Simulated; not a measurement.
**Electron–phonon scattering in GePd (Pnma)**

How good a conductor is GePd (Pnma) when only phonons scatter, and how much computing does the answer need?

Main program and level: unnamed code; DFT LDA, scalar-relativistic, plane waves, PAW; PAW set soft_1.

**Measured values to reproduce.**

“Strong Electron-Phonon Coupling Superconductivity Induced by a Low-lying Phonon in IrGe” (2018, arxiv:1803.07238) reports for PdGe, by low-temperature specific heat fit below 6 K (polycrystalline, solid-state reaction): Sommerfeld coefficient γ (normal-state electronic coefficient, per mol formula unit) 1.45 mJ/(mol K²).

Most raw output is cut from this account.

## Step 1: Starting point

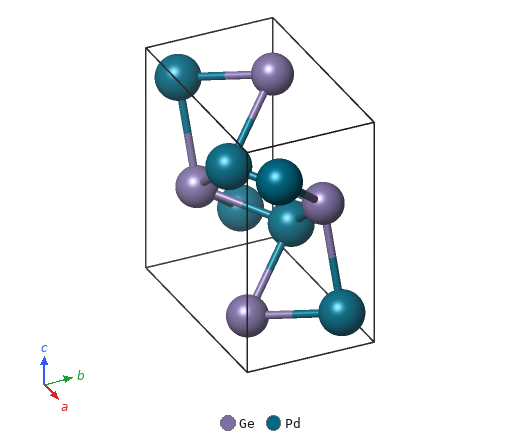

Start, viewed from a free direction; germanium purple, palladium blue. Some periodic images of atoms are drawn too.

## Step 2: Rough relaxation

The start is far from rest, so a relaxation with loose thresholds does the first part.

Contents of input.yaml:

```yaml
crystal:
  lattice:
    - [5.782, 0.0, 0.0]
    - [0.0, 3.481, 0.0]
    - [0.0, 0.0, 6.259]
  atoms:
    - { symbol: Ge, position: [0.81, 0.75, 0.575] }
    - { symbol: Ge, position: [0.19, 0.25, 0.425] }
    - { symbol: Ge, position: [0.69, 0.25, 0.075] }
    - { symbol: Ge, position: [0.31, 0.75, 0.925] }
    - { symbol: Pd, position: [0.995, 0.75, 0.166] }
    - { symbol: Pd, position: [0.005, 0.25, 0.834] }
    - { symbol: Pd, position: [0.505, 0.25, 0.666] }
    - { symbol: Pd, position: [0.495, 0.75, 0.334] }
kpoints:
  mp_grid: { grid: [4, 6, 4] }
hamiltonian:
  xc: lda
  pseudopotentials: { kind: paw, paw: { folder: soft_1 }, xc_functional: pbe }
scf:
  occupations: { method: gaussian, width: 0.1 }
output:
  forces: true
  stress: true
  eigenvalues: true
relax:
  adjacent_minimum: "off"
  f_tol: 0.05
  max_steps: 80
  cell: { stress_tol: 0.5 }
```

Launch:

```
dft run input.yaml --threads 4 --pin off --max-ram 20480MiB --backend cpu --events-out ev --progress --plain --runs-dir out
```

Elapsed: 35 s, on 4 threads of Arm Neoverse V2, shared host; peak memory 0.66 GiB; 2.3 min of CPU time.

The steps of the relaxation:

| step | energy less that of the first step (eV) | largest force component (eV/Å) | pressure (GPa) | volume (Å³) |
| --- | --- | --- | --- | --- |
| 1 | 0.0000 | 2.1920 | -0.42 | 125.98 |
| 2 | -0.6337 | 0.3012 | 3.48 | 121.02 |
| 3 | -0.6928 | 0.0854 | -1.78 | 124.65 |
| 4 | -0.7023 | 0.0228 | -0.60 | 123.79 |
| 5 | -0.7048 | 0.0119 | 0.01 | 123.33 |
| 6* | -0.7040 | 0.0120 | 0.01 | 123.33 |

Relaxation steps marked * repeat the geometry before them on a plane-wave basis chosen anew for their cell, so energy and pressure can jump there.

Forces are held to the 8 operations that the run works with; a distortion that breaks them can't arise in this run.

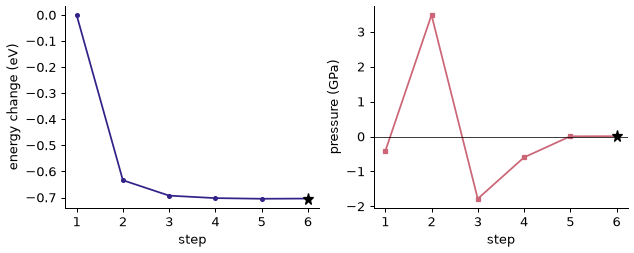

Energy and pressure along the relaxation. Stars mark steps on a basis chosen anew.

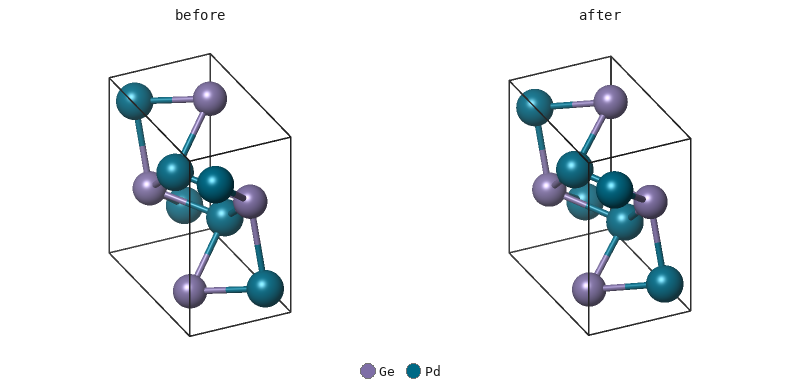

Before and after, at one scale.

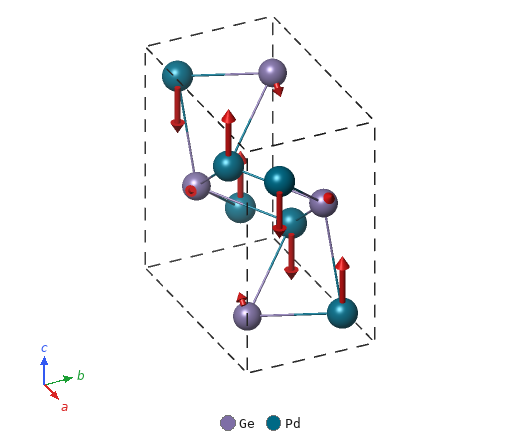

Displacements in the relaxation, exaggerated, measured against the changing cell; the longest in the cell stands for 0.14 Å. Some periodic images of atoms are drawn too.

| conventional cell, symmetrised | before | after | change |
| --- | --- | --- | --- |
| a (Å) | 5.782 | 5.709 | -1.3 % |
| b (Å) | 3.481 | 3.508 | +0.8 % |
| c (Å) | 6.259 | 6.159 | -1.6 % |
| volume (Å³/atom) | 15.75 | 15.42 | -2.1 % |

The atoms that moved most (Å, as changes of fractional coordinates times the final cell):

| atom | dx | dy | dz | length |
| --- | --- | --- | --- | --- |
| Pd5 | 0.000 | 0.000 | 0.145 | 0.145 |
| Pd8 | 0.000 | 0.000 | -0.145 | 0.145 |
| Pd7 | 0.000 | 0.000 | 0.145 | 0.145 |
| Pd6 | 0.000 | 0.000 | -0.145 | 0.145 |
| Ge2 | -0.029 | 0.000 | -0.027 | 0.039 |
| Ge4 | 0.029 | 0.000 | -0.027 | 0.039 |
| Ge3 | -0.029 | 0.000 | 0.027 | 0.039 |
| Ge1 | 0.029 | 0.000 | 0.027 | 0.039 |

Numbers from this step:

| Quantity | Value |
| --- | --- |
| pressure | 0.009328 GPa |
| volume per atom | 15.42 Å³/atom |
| metallic on mesh | yes |
| gap on the k-mesh | 0 eV |

The largest force is now 0.012 eV/Å and the largest stress component 0.050 GPa.

## Step 3: Relaxation

Lattice constant and positions set the bands and the force constants, so the cell is relaxed first.

input.yaml, the sections that differ from step 2:

```yaml
crystal:
  lattice:
    - [5.7085180906, 0.0, 0.0]
    - [0.0, 3.5077304589, 0.0]
    - [0.0, 0.0, 6.1593148631]
  atoms:
    - { symbol: Ge, position: [0.8149948457, 0.75, 0.57940295] }
    - { symbol: Ge, position: [0.1850051543, 0.25, 0.42059705] }
    - { symbol: Ge, position: [0.6850051543, 0.25, 0.07940295] }
    - { symbol: Ge, position: [0.3149948457, 0.75, 0.92059705] }
    - { symbol: Pd, position: [0.995004059, 0.75, 0.189464527] }
    - { symbol: Pd, position: [0.004995941, 0.25, 0.810535473] }
    - { symbol: Pd, position: [0.504995941, 0.25, 0.689464527] }
    - { symbol: Pd, position: [0.495004059, 0.75, 0.310535473] }
kpoints:
  mp_grid: { grid: [4, 8, 4] }
relax:
  adjacent_minimum: "off"
  f_tol: 0.005
  max_steps: 80
  cell: { stress_tol: 0.05 }
# hamiltonian, scf, output: as in step 2
```

Wall time 29 s (4 threads); peak memory 0.7 GiB.

The steps of the relaxation:

| step | energy less that of the first step (eV) | largest force component (eV/Å) | pressure (GPa) | volume (Å³) |
| --- | --- | --- | --- | --- |
| 1 | 0.0000 | 0.0163 | 0.06 | 123.33 |
| 2 | -0.0006 | 0.0133 | -0.02 | 123.38 |
| 3 | -0.0007 | 0.0037 | 0.01 | 123.34 |
| 4 | -0.0007 | 0.0037 | 0.01 | 123.34 |

The log counts 1 steps on a newly chosen plane-wave basis, not all of them marked here; energy and pressure can jump at such steps.

| conventional cell, symmetrised | before | after | change |
| --- | --- | --- | --- |
| a (Å) | 5.709 | 5.708 | -0.0 % |
| b (Å) | 3.508 | 3.497 | -0.3 % |
| c (Å) | 6.159 | 6.179 | +0.3 % |
| volume (Å³/atom) | 15.42 | 15.42 | +0.0 % |

This step gave:

| Item | Value |
| --- | --- |
| pressure | 0.01149 GPa |

The largest force is now 0.0037 eV/Å and the largest stress component 0.020 GPa.

## Step 4: Relaxing tightly for phonons

Phonons are second derivatives about the minimum, so the remaining forces must be small: the thresholds are tightened.

Contents of input.yaml:

```yaml
crystal:
  lattice:
    - [5.7082241702, 0.0, 0.0]
    - [0.0, 3.497267624, 0.0]
    - [0.0, 0.0, 6.1786161577]
  atoms:
    - { symbol: Ge, position: [0.8150561281, 0.75, 0.578393194] }
    - { symbol: Ge, position: [0.1849438719, 0.25, 0.421606806] }
    - { symbol: Ge, position: [0.6849438719, 0.25, 0.078393194] }
    - { symbol: Ge, position: [0.3150561281, 0.75, 0.921606806] }
    - { symbol: Pd, position: [0.994963278, 0.75, 0.1896685265] }
    - { symbol: Pd, position: [0.005036722, 0.25, 0.8103314735] }
    - { symbol: Pd, position: [0.505036722, 0.25, 0.6896685265] }
    - { symbol: Pd, position: [0.494963278, 0.75, 0.3103314735] }
kpoints:
  mp_grid: { grid: [6, 8, 5] }
hamiltonian:
  xc: lda
  pseudopotentials: { kind: paw, paw: { folder: soft_1 }, xc_functional: pbe }
scf:
  occupations: { method: methfessel_paxton, width: 0.2 }
output:
  forces: true
  stress: true
  eigenvalues: true
relax:
  adjacent_minimum: "off"
  f_tol: 0.001
  max_steps: 60
  cell: { stress_tol: 0.01 }
```

Elapsed: 60 s, on 4 threads; peak memory 0.78 GiB; 3.9 min of CPU time.

Step by step:

| step | energy less that of the first step (eV) | largest force component (eV/Å) | pressure (GPa) | volume (Å³) |
| --- | --- | --- | --- | --- |
| 1 | 0.0000 | 0.0309 | 0.16 | 123.34 |
| 2 | -0.0010 | 0.0128 | -0.08 | 123.55 |
| 3 | -0.0017 | 0.0129 | 0.03 | 123.49 |
| 4 | -0.0017 | 0.0044 | -0.01 | 123.54 |
| 5 | -0.0018 | 0.0025 | -0.01 | 123.53 |
| 6 | -0.0018 | 0.0004 | 0.00 | 123.52 |
| 7 | -0.0018 | 0.0004 | 0.00 | 123.52 |

The log counts 1 steps on a newly chosen plane-wave basis, not all of them marked here; energy and pressure can jump at such steps.

| conventional cell, symmetrised | before | after | change |
| --- | --- | --- | --- |
| a (Å) | 5.708 | 5.689 | -0.3 % |
| b (Å) | 3.497 | 3.530 | +0.9 % |
| c (Å) | 6.179 | 6.151 | -0.4 % |
| volume (Å³/atom) | 15.42 | 15.44 | +0.1 % |

The atoms that moved most (Å, as changes of fractional coordinates times the final cell):

| atom | dx | dy | dz | length |
| --- | --- | --- | --- | --- |
| Ge3 | 0.003 | 0.000 | 0.012 | 0.012 |
| Ge1 | -0.003 | 0.000 | 0.012 | 0.012 |
| Ge2 | 0.003 | 0.000 | -0.012 | 0.012 |
| Ge4 | -0.003 | 0.000 | -0.012 | 0.012 |

This step gave:

```yaml
pressure: 0.002484 GPa
volume_per_atom: 15.44 Å³/atom
```

The largest force is now 3.5e-4 eV/Å and the largest stress component 0.0034 GPa, small enough for phonons.

## Step 5: Resistivity: q 2×2×1, k 4×4×3, scattering 8×8×8

A first run on coarse meshes.

Contents of input.yaml:

```yaml
crystal:
  lattice:
    - [5.6892133199, 0.0, 0.0]
    - [0.0, 3.5298161034, 0.0]
    - [0.0, 0.0, 6.1509037958]
  atoms:
    - { symbol: Ge, position: [0.8145565329, 0.75, 0.580282029] }
    - { symbol: Ge, position: [0.1854434671, 0.25, 0.419717971] }
    - { symbol: Ge, position: [0.6854434671, 0.25, 0.080282029] }
    - { symbol: Ge, position: [0.3145565329, 0.75, 0.919717971] }
    - { symbol: Pd, position: [0.9947694176, 0.75, 0.189443316] }
    - { symbol: Pd, position: [0.0052305824, 0.25, 0.810556684] }
    - { symbol: Pd, position: [0.5052305824, 0.25, 0.689443316] }
    - { symbol: Pd, position: [0.4947694176, 0.75, 0.310556684] }
kpoints:
  mp_grid: { grid: [4, 4, 3] }
hamiltonian:
  xc: lda
  pseudopotentials: { kind: paw, paw: { folder: soft_1 }, xc_functional: pbe }
scf:
  occupations: { method: methfessel_paxton, width: 0.2 }
output:
  eigenvalues: true
phonons:
  method: dfpt
  qmesh: [2, 2, 1]
  temperatures: { t_max: 1000, t_step: 50 }
  qpath:
    path:
      - [[0.0, 0.0, 0.0], [0.5, 0.0, 0.0], [0.5, 0.5, 0.0], [0.0, 0.5, 0.0], [0.0, 0.0, 0.0], [0.0, 0.0, 0.5], [0.5, 0.0, 0.5], [0.5, 0.5, 0.5], [0.0, 0.5, 0.5], [0.0, 0.0, 0.5]]
      - [[0.5, 0.0, 0.0], [0.5, 0.0, 0.5]]
      - [[0.0, 0.5, 0.0], [0.0, 0.5, 0.5]]
      - [[0.5, 0.5, 0.0], [0.5, 0.5, 0.5]]
    npoints: 10
  electrical_resistivity:
    mesh: [8, 8, 8]
    temperatures: [20.0, 50.0, 80.0, 100.0, 150.0, 200.0, 273.0, 300.0, 400.0, 500.0, 600.0, 800.0]
  superconductivity: { mesh: [8, 8, 8], eliashberg_equations: false }
  electron_occupations: "off"
```

Wall time 8.7 min (4 threads); peak memory 3.7 GiB.

Numbers from this step:

| Property | Result |
| --- | --- |
| zero point energy | 0.2261 eV/cell |
| share of imaginary modes in the plain interpolation between solved wavevectors | 0 |
| highest frequency, solved or plainly interpolated | 247.0 cm⁻¹ |
| Debye temperature (second moment) | 301 K |
| resistivity at 300 K | 15.74 μΩ cm, mean of the axes |
| coupling constant λ | 0.311 |
| density of states at the Fermi level | 1.018 states/eV a spin and cell |
| log mean phonon energy ħω_log | 13.13 meV |
| transport coupling constant λ_tr | 0.3533, 0.3702, 0.3087 (xx, yy, zz) |
| Drude plasma energy | 5.196, 5.275, 4.581 eV (xx, yy, zz) |
| resistivity times mean free path | 13.97, 14.15, 18.38 × 10⁻¹⁶ Ω m² (xx, yy, zz) |
| second-moment phonon energy ħω₂ | 15.49 meV |

Some points of the scattering mesh along the symmetry lines, up to three branches each (those of largest λ), at most 39 rows; the frequencies are those of the scattering step, which can differ from the solved and plainly interpolated ones; single rows converge slowly. Mode couplings:

| q1 | q2 | q3 | branch | ħω (meV) | λ_q | half width (meV) |
| --- | --- | --- | --- | --- | --- | --- |
| 0.25 | 0.5 | 0 | 1 | 8.53 | 0.0487 | 0.0113 |
| 0.25 | 0.5 | 0 | 2 | 8.53 | 0.0487 | 0.0113 |
| 0.25 | 0.5 | 0 | 3 | 10.51 | 0.0291 | 0.0103 |
| 0 | 0 | 0.5 | 1 | 6.6 | 0.0236 | 0.00329 |
| 0 | 0 | 0.5 | 9 | 16 | 0.0251 | 0.0206 |
| 0 | 0 | 0.5 | 10 | 16 | 0.0251 | 0.0206 |
| 0.125 | 0.5 | 0.5 | 1 | 7.46 | 0.0652 | 0.0116 |
| 0.125 | 0.5 | 0.5 | 2 | 7.46 | 0.0652 | 0.0116 |
| 0.125 | 0.5 | 0.5 | 3 | 8.71 | 0.0284 | 0.00689 |
| 0.5 | 0 | 0.5 | 5 | 11.65 | 0.0146 | 0.00635 |
| 0.5 | 0 | 0.5 | 9 | 17.77 | 0.0178 | 0.018 |
| 0.5 | 0 | 0.5 | 10 | 17.77 | 0.0178 | 0.018 |
| 0.5 | 0.5 | 0.5 | 1 | 8.92 | 0.0525 | 0.0134 |
| 0.5 | 0.5 | 0.5 | 2 | 8.92 | 0.0525 | 0.0134 |
| 0.5 | 0.5 | 0.5 | 3 | 8.92 | 0.0525 | 0.0134 |

By its own test the run is not converged in the mesh. λ = 0.311 and 15.7 μΩ cm at 300 K. The run's own test puts 16 % between its two finest meshes on the component of the resistivity at 300 K that moves most, so it is not converged.

## Step 6: Resistivity: q 2×2×1, k 4×6×4, scattering 8×12×8

The next rung changes the k mesh of the density and its response; the scattering mesh, which samples the Fermi surface.

input.yaml: that of step 5 with these lines changed.

```diff
@@ -15,3 +15,3 @@
 kpoints:
-  mp_grid: { grid: [4, 4, 3] }
+  mp_grid: { grid: [4, 6, 4] }
 hamiltonian:
@@ -35,5 +35,4 @@
   electrical_resistivity:
-    mesh: [8, 8, 8]
+    mesh: [8, 12, 8]
     temperatures: [20.0, 50.0, 80.0, 100.0, 150.0, 200.0, 273.0, 300.0, 400.0, 500.0, 600.0, 800.0]
-  superconductivity: { mesh: [8, 8, 8], eliashberg_equations: false }
-  electron_occupations: "off"
+  superconductivity: { mesh: [8, 12, 8] }
```

Wall time 12 min (4 threads); peak memory 2.1 GiB.

Numbers from this step:

```yaml
zero_point_energy: 0.2312 eV/cell
highest_frequency_solved_or_plainly_interpolated: 249.6 cm⁻¹
debye_temperature_second_moment: 306 K
resistivity_at_300_k: 13.87 μΩ cm, mean of the axes
coupling_constant_lambda: 0.2763
density_of_states_at_the_fermi_level: 1.016 states/eV a spin and cell
log_mean_phonon_energy_omega_log: 14.27 meV
transport_coupling_constant_lambda_tr: 0.3194, 0.3208, 0.2751 (xx, yy, zz)
drude_plasma_energy: 5.298, 5.356, 4.454 eV (xx, yy, zz)
resistivity_times_mean_free_path: 13.24, 14.18, 19.71 × 10⁻¹⁶ Ω m² (xx, yy, zz)
second_moment_phonon_energy_omega: 16.46 meV
```

Some states were left unconverged by the eigensolver. By its own test the run is not converged in the mesh. λ = 0.276 and 13.9 μΩ cm at 300 K, against 0.311 and 15.7 in the run with q 2×2×1, k 4×4×3, scattering 8×8×8 (-11.2 % and -11.9 %). N(E_F) moves by -0.2 % and the coupling-weighted phonon energy by +6.3 %; λ goes as N/ω², which would give -11.6 % if the matrix elements stayed. The run's own test puts 21 % between its two finest meshes on the component of the resistivity at 300 K that moves most, more than that change. By the run's own test λ moves by 10 % between its two finest scattering meshes.

## Step 7: Electron–phonon run: scattering mesh 12×16×8

The next rung changes the scattering mesh, which samples the Fermi surface.

input.yaml: that of step 6 with these lines changed.

```diff
@@ -35,4 +35,4 @@
   electrical_resistivity:
-    mesh: [8, 12, 8]
+    mesh: [12, 16, 8]
     temperatures: [20.0, 50.0, 80.0, 100.0, 150.0, 200.0, 273.0, 300.0, 400.0, 500.0, 600.0, 800.0]
-  superconductivity: { mesh: [8, 12, 8] }
+  superconductivity: { mesh: [12, 16, 8] }
```

Wall time 16 min (4 threads); peak memory 3.8 GiB; 61 min of CPU time.

This step gave:

```yaml
resistivity_at_300_k: 13.76 μΩ cm, mean of the axes
coupling_constant_lambda: 0.2705
density_of_states_at_the_fermi_level: 0.9963 states/eV a spin and cell
transport_coupling_constant_lambda_tr: 0.3084, 0.3189, 0.2696 (xx, yy, zz)
drude_plasma_energy: 5.213, 5.441, 4.401 eV (xx, yy, zz)
resistivity_times_mean_free_path: 13.73, 13.78, 20.42 × 10⁻¹⁶ Ω m² (xx, yy, zz)
second_moment_phonon_energy_omega: 16.47 meV
```

[end of part 1 of 2]

[Logs are printed without paths, hosts, clocks, repeated set-up lines and the standing remarks that a program may print on its own settings, such as how far it seeks lower states.]

[Hosts, paths, dates, database ids (printed as entryN), source tags and the programs' standing remarks are cut or masked in the printed files.]
